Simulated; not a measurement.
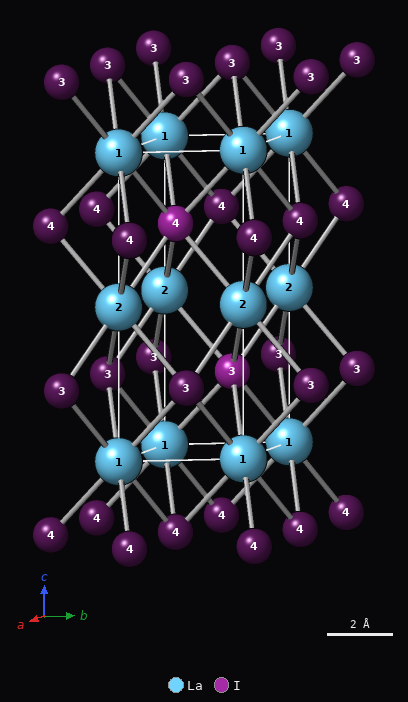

**Figure 1.** The structure as given in the input (ball-and-stick view of the cell of the calculation, seen slightly off an axis; neighbours outside the cell are drawn fainter; atoms are numbered from 1 in the order of the input).

**LaI: geometry relaxation**

- system: LaI (P6₃/mmc, 4 atoms in the cell)
- method: DFT PBE, scalar-relativistic, plane waves, PAW, no spin polarisation

The structure derives from an entry of the Crystallography Open Database. Figures and captions count atoms from 1; the log counts them from 0 in places.

Input:
```yaml
crystal:
  lattice:
    - [3.9292016309, 0.0, 0.0]
    - [-1.9646008154, 3.4027884289, 0.0]
    - [0.0, 0.0, 9.7120008381]
  atoms:
    - { symbol: La, position: [0.0, 0.0, 0.0] }
    - { symbol: La, position: [0.0, 0.0, 0.5] }
    - { symbol: I, position: [0.3333333333, 0.6666666667, 0.25] }
    - { symbol: I, position: [0.6666666667, 0.3333333333, 0.75] }
basis:
  ecutwfc: 420
  ecutrho_ratio: 4
kpoints:
  mp_grid: { grid: [8, 8, 4] }
hamiltonian:
  xc: pbe
scf:
  occupations: { method: gaussian, width: 0.05 }
output:
  forces: true
  stress: true
  eigenvalues: true
relax:
  f_tol: 0.015
  max_steps: 40
  cell: { stress_tol: 0.15, fix: [volume] }
```

Launch command:
```bash
dft run input.yaml --threads 4 --pin off --max-ram 6144MiB --backend cpu --events-out ev --progress --plain --runs-dir out
```

Output:
```
Engine: dft, x86_64-unknown-linux-gnu
Pseudopotentials: kind: paw
Pseudopotential: La, paw, valence charge 11, recommended cutoff 420 eV (normal), La.paw
Pseudopotential: I, paw, valence charge 17, recommended cutoff 420 eV (normal), I.paw
Functional definition: PBE
  parameter kappa = 0.804
  parameter beta = 0.06672455060314922
  exchange = pbe_x(kappa = kappa, mu = beta*pi^2/3)
  correlation = pbe_c(beta = beta)
Crystal: 4 atoms, lattice volume = 129.852 Å³
Basis set: ecut = 420 eV, 2553 PW (Γ), exchange–correlation on 54×54×144 points (8 copies of the dense FFT grid, shifted against one another)
Bands: 34, of which v1, the nominal top of the filled ones, is band 28 counted from 1 (27 counted from 0)
Symmetry: 24 space group operations
Space group: P63/mmc (ITA 194), of the structure as read, at distance tolerance 5.1e-5 Å
k-points: 30 of 256
Non-local potential: La, projectors of the file, l = 0: 3, l = 1: 2, l = 2: 2, l = 3: 3
Non-local potential: I, projectors of the file, l = 0: 2, l = 1: 2, l = 2: 2, l = 3: 2
PAW form: soft (Blöchl's): semilocal exchange-correlation on the pseudo side does not see the compensation charge
PAW one-centre angular grid: La, 590 points (default); XC on 64 Gauss nodes
PAW one-centre angular grid: I, 590 points (default); XC on 64 Gauss nodes
Initial density: superposition of atomic densities (neutral atoms: chi_scale 0, normalization atom), corrected by the library's trained network
Initial wavefunctions: pseudopotential atomic-orbital guess
Functional: x = pbe(κ = 0.804, μ = 0.2195149727645171), c = pbe(β = 0.06672455060314922)
SCF iter   1: F=—  HF=-27530.293669 eV  |F-HF|=—  |Δ(HF+E_count)|=         —  Δρ=2.86e-3  dr2=1.42e-2  ethr=1.77e-3  ⟨swp⟩=9.8  Hψ=5275  notcnv=0
preconditioner: auto → Kerker (q_TF=auto, 2.371 Å⁻¹)  [metal: Δε(μ)=0.011 eV  Ē_g=11.160 eV  σ=0.050 eV  W_gap=0.12  n_scr=36 (ndim 8)  ℏωp=18.4 eV  f_vac=0.000  D(μ)=3.76/eV (n_scr^D=36)]
SCF iter   2: F=—  HF=-27530.290427 eV  |F-HF|=—  |Δ(HF+E_count)|=   3.24e-3  Δρ=1.68e-3  dr2=4.80e-3  ethr=2.54e-5  ⟨swp⟩=3.4  Hψ=2091  notcnv=0  defer=44
SCF iter   3: F=—  HF=-27530.290746 eV  |F-HF|=—  |Δ(HF+E_count)|=   3.19e-4  Δρ=4.72e-4  dr2=4.24e-4  ethr=8.57e-6  ⟨swp⟩=2.3  Hψ=1347  notcnv=0  defer=44
SCF iter   4: F=—  HF=-27530.290754 eV  |F-HF|=—  |Δ(HF+E_count)|=   8.07e-6  Δρ=1.47e-4  dr2=5.07e-5  ethr=7.58e-7  ⟨swp⟩=2.9  Hψ=1890  notcnv=0  defer=44
SCF iter   5: F=—  HF=-27530.290747 eV  |F-HF|=—  |Δ(HF+E_count)|=   7.04e-6  Δρ=5.45e-5  dr2=6.39e-6  ethr=9.06e-8  ⟨swp⟩=2.2  Hψ=1299  notcnv=0  defer=44
SCF iter   6: F=—  HF=-27530.290748 eV  |F-HF|=—  |Δ(HF+E_count)|=   9.24e-7  Δρ=9.79e-6  dr2=1.25e-7  ethr=1.14e-8  ⟨swp⟩=2.0  Hψ=1288  notcnv=0  defer=44
SCF iter   7: F=-27530.290748 eV  HF=-27530.290748 eV  |F-HF|=1.12e-8  |Δ(HF+E_count)|=   1.31e-7  Δρ=3.26e-6  dr2=1.61e-8  ethr=1.79e-10  ⟨swp⟩=19.5  Hψ=5845  notcnv=0
SCF 1 converged in 7 iterations: F = -27530.290748 eV  dr2 = 1.61e-8
  greatest PAW one-centre occupation: 0.999 electrons in one spin orbital (limit 2), on the I atom at site 3 (counted from 0), in its partial waves of l = 2
relax step   1: F+E_penalty+E_count = -27530.29074802 eV  Δ(F+E_penalty+E_count) = +0.000e0 eV  max|allowed force component| = 3.007e-17 eV/Å  Δτ_max = 0.0000 Å  P = +1.102 GPa  Ω = 129.852 Å³  fix = [volume]  reactions: volume +1.102 GPa  (7 SCF iters, dr2 threshold 1.00e-7 eV, accepted)
Basis set: ecut = 420 eV, 2577 PW (Γ), exchange–correlation on 54×54×144 points (8 copies of the dense FFT grid, shifted against one another)
Initial density: handed on by an earlier stage of this run
Initial wavefunctions: those handed on with the density
iter 1 solved again at ethr=7.47e-7 eV; its pass at ethr=3.10e-3 eV (dr2=4.19e-4 eV) is discarded
SCF iter   1: F=—  HF=-27530.291999 eV  |F-HF|=—  |Δ(HF+E_count)|=         —  Δρ=4.10e-4  dr2=4.04e-4  ethr=7.47e-7  ⟨swp⟩=3.2  Hψ=7501  notcnv=0
preconditioner: auto → Kerker (q_TF=auto, 2.371 Å⁻¹)  [metal: Δε(μ)=0.018 eV  Ē_g=11.137 eV  σ=0.050 eV  W_gap=0.20  n_scr=36 (ndim 8)  ℏωp=18.4 eV  f_vac=0.000  D(μ)=3.58/eV (n_scr^D=24)]
SCF iter   2: F=—  HF=-27530.291929 eV  |F-HF|=—  |Δ(HF+E_count)|=   7.05e-5  Δρ=2.59e-4  dr2=1.80e-4  ethr=7.21e-7  ⟨swp⟩=1.7  Hψ=1061  notcnv=0
SCF iter   3: F=—  HF=-27530.291866 eV  |F-HF|=—  |Δ(HF+E_count)|=   6.29e-5  Δρ=5.93e-5  dr2=1.40e-5  ethr=3.21e-7  ⟨swp⟩=2.2  Hψ=1299  notcnv=0
SCF iter   4: F=—  HF=-27530.291863 eV  |F-HF|=—  |Δ(HF+E_count)|=   3.02e-6  Δρ=2.01e-5  dr2=1.40e-6  ethr=2.50e-8  ⟨swp⟩=2.5  Hψ=1477  notcnv=0
SCF iter   5: F=-27530.291863 eV  HF=-27530.291863 eV  |F-HF|=2.61e-8  |Δ(HF+E_count)|=   2.31e-7  Δρ=5.56e-6  dr2=7.19e-8  ethr=3.31e-10  ⟨swp⟩=10.7  Hψ=6623  notcnv=0
SCF 2 converged in 5 iterations: F = -27530.291863 eV  dr2 = 7.19e-8
relax step   2: F+E_penalty+E_count = -27530.29186262 eV  Δ(F+E_penalty+E_count) = -1.115e-3 eV  max|allowed force component| = 1.850e-17 eV/Å  Δτ_max = 0.0000 Å  P = +1.104 GPa  Ω = 129.852 Å³  energy of the carried Pulay correction = -6.046e-7 eV  fix = [volume]  reactions: volume +1.104 GPa  (5 SCF iters, dr2 threshold 1.86e-7 eV, accepted)
Initial wavefunctions: pseudopotential atomic-orbital guess (no wavefunctions were taken with the density)
iter 1 solved again at ethr=9.77e-8 eV; its pass at ethr=3.10e-3 eV (dr2=5.47e-5 eV) is discarded
SCF iter   1: F=—  HF=-27530.291622 eV  |F-HF|=—  |Δ(HF+E_count)|=         —  Δρ=1.45e-4  dr2=6.23e-7  ethr=9.77e-8  ⟨swp⟩=6.4  Hψ=8824  notcnv=0
preconditioner: auto → Kerker (q_TF=auto, 2.371 Å⁻¹)  [metal: Δε(μ)=0.019 eV  Ē_g=11.141 eV  σ=0.050 eV  W_gap=0.21  n_scr=36 (ndim 8)  ℏωp=18.4 eV  f_vac=0.000  D(μ)=3.56/eV (n_scr^D=24)]
SCF iter   2: F=—  HF=-27530.291800 eV  |F-HF|=—  |Δ(HF+E_count)|=   1.78e-4  Δρ=7.33e-5  dr2=1.80e-7  ethr=1.11e-9  ⟨swp⟩=2.7  Hψ=1589  notcnv=0
SCF iter   3: F=—  HF=-27530.291866 eV  |F-HF|=—  |Δ(HF+E_count)|=   6.59e-5  Δρ=1.55e-6  dr2=5.92e-9  ethr=3.21e-10  ⟨swp⟩=2.0  Hψ=1282  notcnv=0
SCF iter   4: F=—  HF=-27530.291866 eV  |F-HF|=—  |Δ(HF+E_count)|=   2.02e-9  Δρ=6.98e-7  dr2=1.62e-9  ethr=1.06e-11  ⟨swp⟩=2.5  Hψ=1825  notcnv=0
SCF iter   5: F=-27530.291866 eV  HF=-27530.291866 eV  |F-HF|=3.64e-12  |Δ(HF+E_count)|=  4.15e-10  Δρ=2.36e-7  dr2=7.51e-11  ethr=1.00e-12  ⟨swp⟩=6.6  Hψ=4729  notcnv=0
the search or the solves at the SCF's close seem to have found levels that the self-consistency loop had missed (the run counts 1). By its estimate they hold under 1e-12 electrons; where the run keeps them, the occupations were computed again with them
SCF 3 converged in 5 iterations: F = -27530.291866 eV  dr2 = 7.51e-11
relax step   3: F+E_penalty+E_count = -27530.29186565 eV  Δ(F+E_penalty+E_count) = -3.030e-6 eV  max|allowed force component| = 1.850e-17 eV/Å  Δτ_max = 0.0000 Å  P = +1.104 GPa  Ω = 129.852 Å³  fix = [volume]  reactions: volume +1.104 GPa  stress off target by 1.19e-1 GPa on what of the cell is left free  SCF on the basis re-selected at this cell (its energy is not comparable with the rows above)  (5 SCF iters)
```

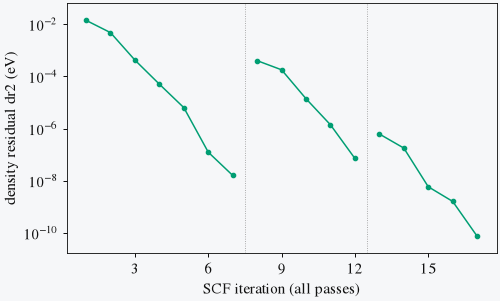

**Figure 2.** Convergence of the self-consistent field: density residual dr2 against the SCF iteration. The dotted lines part the SCF passes of the relaxation: geometry steps, rejected trials and re-solves on a re-selected basis. The passes take 7, 5 and 5 iterations.

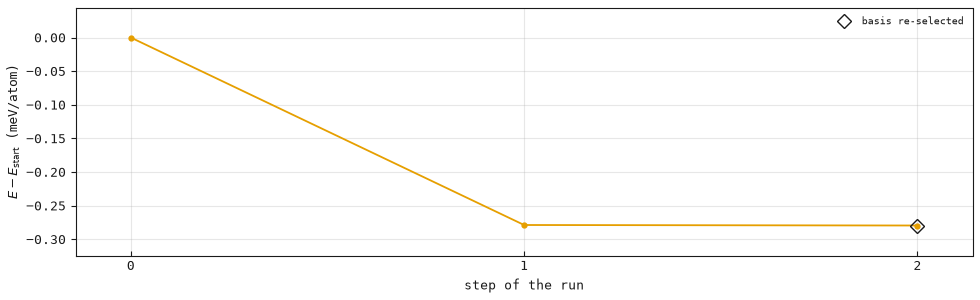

**Figure 3.** Progress of the relaxation, step by step (the first geometry is step 0 here and step 1 in the log). Over 1 geometry step the energy falls by 0.3 meV per atom. All forces vanish by symmetry, so only the cell relaxes. The pressure goes from 1.10 to 1.10 GPa. The atoms keep their places relative to the cell (all moves are under 0.005 Å). Distances before and after: La1–I3 3.323 → 3.318 Å. The space group stays P6_3/mmc (No. 194). A last SCF at the same geometry on a re-selected plane-wave basis shifts the energy by next to nothing (0.0 meV per atom). (Atoms are counted from 1 in the order of the input.)

```
basis re-selected at this cell: Δ(F+E_penalty+E_count) = -3.030e-6 eV, ΔP = -0.000 GPa vs the last step (what re-selecting the basis moved, of the pressure what is left beyond the Pulay correction that the steps carried, after the strain that the cell walked since its last selection, with what the two solves' SCF thresholds leave and, on support functions, any second-order correction that the steps lacked; it is no measure of the basis error at this ecutwfc). This SCF's stress stands 1.19e-1 GPa from its target on what of the cell is left free (relax.cell.stress_tol is 1.50e-1 GPa) and its largest allowed force component is 1.85e-17 eV/Å (relax.f_tol is 1.50e-2 eV/Å): within both
SCF converged after 5 iterations
Free energy (F): -27530.291866 eV
Harris-Foulkes:  -27530.291866 eV  (|F-HF|=3.64e-12)
Internal energy: -27530.287414 eV  (E = F + TS)
E sigma→0 (E₀):  -27530.289640 eV
Entropy (-TS):   -0.004452 eV (-1.113 meV/atom)
Fermi energy:    12.311944 eV
--- Per-component energies (eV) ---
  E_band       = -712.549540
  E_kinetic    = 766.178485
  E_local      = -4238.581154  (includes V_loc(G=0)·N_el)
  E_nonlocal   = 10.132079
  E_hartree    = 2133.470278
  E_xc         = -536.382365
  E_vxc        = -554.847399  (∫ρ·V_xc dr)
  E_paw        = -20466.768220  (= ΣΔE_a)
  E_vpaw       = -962.372035  (= ΣTr[D̂ρ^β])
  E_aug_tail   = -0.000053  (compensation charges beyond the density's cutoff)
  E_ewald      = -5198.336463
  E_smearing   = -0.004452  (= −TS)
  E_closure    = 0.000000  (closes the sum)
  Σ components = -27530.291866   (vs F -27530.291866, Δ=0.00e0)
--- Forces (eV/Å), atoms counted from 1 ---
  atom   1  La     0.00000000     0.00000000     0.00000000
  atom   2  La     0.00000000     0.00000000     0.00000000
  atom   3  I     -0.00000000    -0.00000000     0.00000000
  atom   4  I      0.00000000     0.00000000     0.00000000
  max |Σ_I F_I| component: 2.31e-31 eV/Å
--- Stress (GPa, compression-positive) ---
        1.163652       0.000000       0.000000
        0.000000       1.163652       0.000000
        0.000000       0.000000       0.985120
  P = ⅓ Tr σ = 1.1041 GPa (11.041 kbar)
--- Band table (eV; the first three rows and the last of 30) ---
  k-point 0: bands = ["-34.7680", "-34.7679", "-34.7644", "-34.7644", "-34.7644", "-34.7644", "-34.7332", "-34.7332", "-34.7332", "-34.7332", "-21.0814", "-21.0759", "-5.6162", "-5.0366", "-4.4075", "-4.4075", "-4.3965", "-4.3965", "-2.9438", "-1.9583", "5.9927", "7.5865", "8.7250", "8.7250", "9.1552", "9.1552", "10.3105", "12.2054", "12.9615", "13.0266", "13.0266", "13.2909", "13.3244", "13.4815"]
  k-point 1: bands = ["-34.7680", "-34.7680", "-34.7644", "-34.7644", "-34.7644", "-34.7644", "-34.7332", "-34.7332", "-34.7332", "-34.7332", "-21.0806", "-21.0767", "-5.5492", "-5.1473", "-4.4059", "-4.4059", "-4.3981", "-4.3981", "-2.7786", "-2.0903", "6.1839", "7.2808", "8.7805", "8.7805", "9.0831", "9.0831", "10.5954", "11.8294", "13.1208", "13.1208", "13.1209", "13.2737", "13.3979", "13.4203"]
  k-point 2: bands = ["-34.7679", "-34.7679", "-34.7644", "-34.7644", "-34.7644", "-34.7644", "-34.7332", "-34.7332", "-34.7332", "-34.7332", "-21.0786", "-21.0786", "-5.3684", "-5.3684", "-4.4020", "-4.4020", "-4.4020", "-4.4020", "-2.4195", "-2.4195", "6.6835", "6.6835", "8.9236", "8.9236", "8.9236", "8.9236", "11.1914", "11.1914", "13.2262", "13.2262", "13.2951", "13.2951", "13.2951", "13.2951"]
  k-point 29: bands = ["-34.7669", "-34.7669", "-34.7650", "-34.7650", "-34.7648", "-34.7648", "-34.7324", "-34.7324", "-34.7318", "-34.7318", "-20.9944", "-20.9944", "-5.1077", "-5.1077", "-4.9102", "-4.9102", "-4.8523", "-4.8523", "-2.0508", "-2.0508", "6.3158", "6.3158", "6.8706", "6.8706", "7.4125", "7.4125", "12.1322", "12.1322", "13.0163", "13.0163", "13.1921", "13.1921", "13.4106", "13.4106"]
--- Relaxed structure (2 steps of the walk, 2 accepted, 1 SCFs on fresh bases) ---
  F+E_penalty+E_count = -27530.29186565 eV   max|allowed force component| = 1.850e-17 eV/Å   (the final SCF, on the basis selected at the relaxed cell)
  cell:  # Å, volume = 129.8518 Å³
    - [3.938301739979219, -2.8934321345899778e-11, 0.0]
    - [-1.9691508699645515, 3.4106693546049276, 0.0]
    - [0.0, 0.0, 9.667170266765327]
  atoms:
    - { symbol: La, position: [-5.58096802839717e-34, 4.525675548946729e-34, 1.652534474694998e-36] }
    - { symbol: La, position: [-5.5816520776829944e-34, 4.5345190771323496e-34, 0.49999999999999994] }
    - { symbol: I, position: [0.33333333333333326, 0.6666666666666665, 0.24999999999999997] }
    - { symbol: I, position: [0.6666666666666666, 0.33333333333333326, 0.7499999999999999] }
```

Trajectory as extended XYZ (Å, eV, eV/Å), 3 frames, from step=1 to step=3:
```
4
Lattice="3.9292 0.0000 0.0000 -1.9646 3.4028 0.0000 0.0000 0.0000 9.7120" Properties=species:S:1:pos:R:3:forces:R:3 step=1 energy=-27530.29075 pressure_GPa=1.10
La    0.0000    0.0000    0.0000    0.0000   0.0000   0.0000
La    0.0000    0.0000    4.8560    0.0000   0.0000   0.0000
I     0.0000    2.2685    2.4280    0.0000   0.0000   0.0000
I     1.9646    1.1343    7.2840    0.0000   0.0000   0.0000
4
Lattice="3.9383 0.0000 0.0000 -1.9692 3.4107 0.0000 0.0000 0.0000 9.6672" Properties=species:S:1:pos:R:3:forces:R:3 step=2 energy=-27530.29186 pressure_GPa=1.10
La    0.0000    0.0000    0.0000    0.0000   0.0000   0.0000
La    0.0000    0.0000    4.8336    0.0000   0.0000   0.0000
I     0.0000    2.2738    2.4168    0.0000   0.0000   0.0000
I     1.9692    1.1369    7.2504    0.0000   0.0000   0.0000
4
Lattice="3.9383 0.0000 0.0000 -1.9692 3.4107 0.0000 0.0000 0.0000 9.6672" Properties=species:S:1:pos:R:3:forces:R:3 step=3 energy=-27530.29187 pressure_GPa=1.10
La    0.0000    0.0000    0.0000    0.0000   0.0000   0.0000
La    0.0000    0.0000    4.8336    0.0000   0.0000   0.0000
I     0.0000    2.2738    2.4168    0.0000   0.0000   0.0000
I     1.9692    1.1369    7.2504    0.0000   0.0000   0.0000
```

Key numbers:

- outcome: converged
- space group (tolerance 0.01 Å): P6₃/mmc (194)
- electrons treated: 56
- free energy: −27530.2919 eV
- Fermi energy: 12.312 eV
- gap on the k-point mesh: none (metallic)
- pressure: 1.10 GPa
- final volume: 129.85 Å³
- largest force (length of the vector) at the end: under 0.001 eV/Å
- final cell: a = 3.938 Å, b = 3.938 Å, c = 9.667 Å, α = 90.00°, β = 90.00°, γ = 120.00°
- hardware: 4 threads of AMD EPYC (Zen 4), 16 GiB of memory available, shared host
- wall time: 4.1 s (CPU time 15 s)
- peak memory: 0.62 GiB
